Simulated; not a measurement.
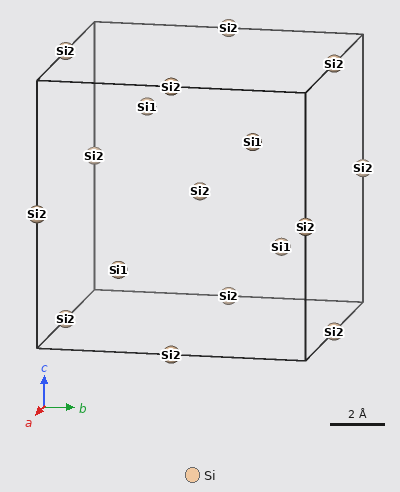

Fig. 1: The structure (ball-and-stick view of the cell 4 times as large as that of the calculation, set on its symmetry axes, seen slightly off an axis; atoms are numbered from 1 in the order of the input).

# Single-point calculation of Si

Si (2 atoms in the cell), computed with DFT, PBEsol, plane waves, PAW, no spin polarisation.

The structure derives from a Materials Project entry. Some settings of this run were made unusual or wrong on purpose. Figures and captions count atoms from 1; the log counts them from 0 in places.

### Input file
```yaml
crystal:
  lattice:
    - [0.0, 5.13422916, 5.13422916]
    - [5.13422916, 0.0, 5.13422916]
    - [5.13422916, 5.13422916, 0.0]
  atoms:
    - { symbol: Si, position: [0.75, 0.75, 0.75] }
    - { symbol: Si, position: [0.5, 0.5, 0.5] }
basis:
  ecutwfc: 420
kpoints:
  mp_grid: { grid: [8, 8, 8] }
hamiltonian:
  xc: pbesol
scf:
  occupations: { method: gaussian, width: 0.02 }
  max_iter: 80
output:
  forces: true
  eigenvalues: true
  stress: true
```

Command:
```bash
dft run input.yaml --threads 4 --pin off --max-ram 8192MiB --backend cpu --events-out ev --progress --plain --runs-dir out
```

### Output
```
Engine: dft, aarch64-unknown-linux-gnu
Pseudopotentials: kind: paw
Pseudopotential: Si, paw, valence charge 4, recommended cutoff 420 eV (normal), Si.paw
Functional definition: PBEsol
  exchange = pbesol_x
  correlation = pbesol_c
Crystal: 2 atoms, lattice volume = 270.680 Å³
Basis set: ecut = 420 eV, 5209 PW (Γ), exchange–correlation on 100×100×100 points (8 copies of the dense FFT grid, shifted against one another)
Bands: 8, of which v1, the nominal top of the filled ones, is band 4 counted from 1 (3 counted from 0)
Symmetry: 48 space group operations
Space group: Fd-3m (ITA 227), of the structure as read, at distance tolerance 6.5e-5 Å
k-points: 29 of 512
Non-local potential: Si, projectors of the file, l = 0: 2, l = 1: 2, l = 2: 2
PAW form: soft (Blöchl's): semilocal exchange-correlation on the pseudo side does not see the compensation charge
PAW frozen core: Si, regenerated for the run's functional, and the local potential with it (the file was generated under x = pbe(κ = 0.804, μ = 0.2195149727645171), c = pbe(β = 0.06672455060314922))
PAW one-centre angular grid: Si, 110 points (default); XC on 64 Gauss nodes
Initial density: superposition of atomic densities (neutral atoms: chi_scale 0, normalization atom), corrected by the library's trained network
Initial wavefunctions: pseudopotential atomic-orbital guess
Functional: x = pbesol(κ = 0.804, μ = 0.12345679012345678), c = pbesol(β = 0.046)
SCF iter   1: F=—  HF=-1233.716881 eV  |F-HF|=—  |Δ(HF+E_count)|=         —  Δρ=2.05e-3  dr2=2.79e-2  ethr=1.77e-3  ⟨swp⟩=7.0  Hψ=2044  notcnv=0
preconditioner: auto → LDOS  [metal: Δε(μ)=0.017 eV  Ē_g=3.976 eV  σ=0.020 eV  W_gap=0.44  n_scr=14 (ndim 8)  ℏωp=6.4 eV  f_vac=0.305  D(μ)=6.21/eV (n_scr^D=50)  β→1.0]
SCF iter   2: F=—  HF=-1233.707952 eV  |F-HF|=—  |Δ(HF+E_count)|=   8.93e-3  Δρ=6.81e-4  dr2=2.91e-3  ethr=3.49e-4  ⟨swp⟩=3.0  Hψ=655  notcnv=0
SCF iter   3: F=—  HF=-1233.708015 eV  |F-HF|=—  |Δ(HF+E_count)|=   6.33e-5  Δρ=2.01e-4  dr2=3.68e-4  ethr=3.64e-5  ⟨swp⟩=3.0  Hψ=450  notcnv=0
SCF iter   4: F=—  HF=-1233.708019 eV  |F-HF|=—  |Δ(HF+E_count)|=   4.19e-6  Δρ=4.26e-5  dr2=1.15e-5  ethr=4.60e-6  ⟨swp⟩=2.1  Hψ=345  notcnv=0
SCF iter   5: F=—  HF=-1233.708024 eV  |F-HF|=—  |Δ(HF+E_count)|=   4.96e-6  Δρ=7.54e-6  dr2=2.06e-7  ethr=1.44e-7  ⟨swp⟩=2.7  Hψ=358  notcnv=0
SCF iter   6: F=-1233.708025 eV  HF=-1233.708025 eV  |F-HF|=1.02e-8  |Δ(HF+E_count)|=   4.24e-7  Δρ=1.04e-6  dr2=4.66e-9  ethr=1.25e-9  ⟨swp⟩=6.1  Hψ=1217  notcnv=0
SCF 1 converged in 6 iterations: F = -1233.708025 eV  dr2 = 4.66e-9
  greatest PAW one-centre occupation: 0.753 electrons in one spin orbital (limit 2), on the Si atom at site 1 (counted from 0), in its partial waves of l = 0
```

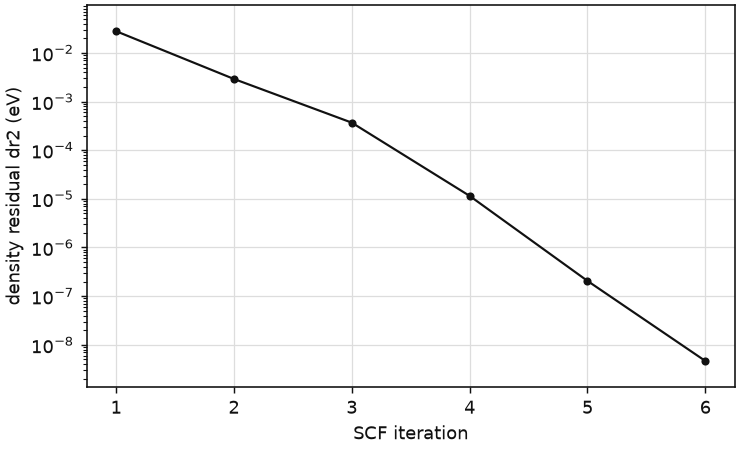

Fig. 2: Convergence of the self-consistent field: density residual dr2 against the SCF iteration. The residual falls at every step.

```
SCF converged after 6 iterations
Free energy (F): -1233.708025 eV
Harris-Foulkes:  -1233.708025 eV  (|F-HF|=1.02e-8)
Internal energy: -1233.706845 eV  (E = F + TS)
E sigma→0 (E₀):  -1233.707435 eV
Entropy (-TS):   -0.001180 eV (-0.590 meV/atom)
Fermi energy:    -2.854944 eV
--- Per-component energies (eV) ---
  E_band       = -49.163114
  E_kinetic    = 63.390507
  E_local      = -186.119056  (includes V_loc(G=0)·N_el)
  E_nonlocal   = 51.740442
  E_hartree    = 51.150002
  E_xc         = -98.005467
  E_vxc        = -78.246819  (∫ρ·V_xc dr)
  E_paw        = -995.062337  (= ΣΔE_a)
  E_vpaw       = -2.228628  (= ΣTr[D̂ρ^β])
  E_aug_tail   = 0.000017  (compensation charges beyond the density's cutoff)
  E_ewald      = -120.864075
  E_core_change = 0.063121  (= ΣΔE_core)
  E_smearing   = -0.001180  (= −TS)
  E_closure    = 0.000000  (closes the sum)
  Σ components = -1233.708025   (vs F -1233.708025, Δ=0.00e0)
--- Forces (eV/Å), atoms counted from 1 ---
  atom   1  Si    -0.00000000     0.00000000     0.00000000
  atom   2  Si     0.00000000    -0.00000000     0.00000000
  max |Σ_I F_I| component: 9.25e-18 eV/Å
--- Stress (GPa, compression-positive) ---
       -1.903504       0.000000      -0.000000
       -0.000000      -1.903504      -0.000000
        0.000000      -0.000000      -1.903504
  P = ⅓ Tr σ = -1.9035 GPa (-19.035 kbar)
--- Band table (eV; the first three rows and the last of 29) ---
  k-point 0: bands = ["-9.5149", "-8.9871", "-2.8130", "-2.8130", "-2.8130", "-2.1174", "-2.1174", "-2.1174"]
  k-point 1: bands = ["-9.5010", "-9.0033", "-2.8369", "-2.8369", "-2.8366", "-2.1065", "-2.0873", "-2.0873"]
  k-point 2: bands = ["-9.4632", "-9.0470", "-2.8990", "-2.8878", "-2.8878", "-2.0632", "-2.0221", "-2.0221"]
  k-point 28: bands = ["-9.2617", "-9.2617", "-3.1172", "-3.1172", "-2.4732", "-2.4732", "-1.7701", "-1.7701"]
```

### Outcome

- outcome: converged
- space group (tolerance 0.01 Å): Fd-3m (227)
- electrons treated: 8
- free energy: −1233.7080 eV
- Fermi energy: −2.855 eV
- gap on the k-point mesh: none (metallic)
- pressure: −1.90 GPa
- largest force (length of the vector): under 0.001 eV/Å
- hardware: 4 threads of Arm Neoverse V1, 24 GiB of memory available, shared host
- wall time: 1.1 s (CPU time 3.7 s)
- peak memory: 0.49 GiB

### What went wrong

A setting was made wrong on purpose: a lattice typed in bohr (`crystal.lattice`). Numbers in bohr are read as ångström, so the cell is 1.89 times too large and the atoms hardly bond. The program still converged, but the numbers can't be taken as results for the intended system.
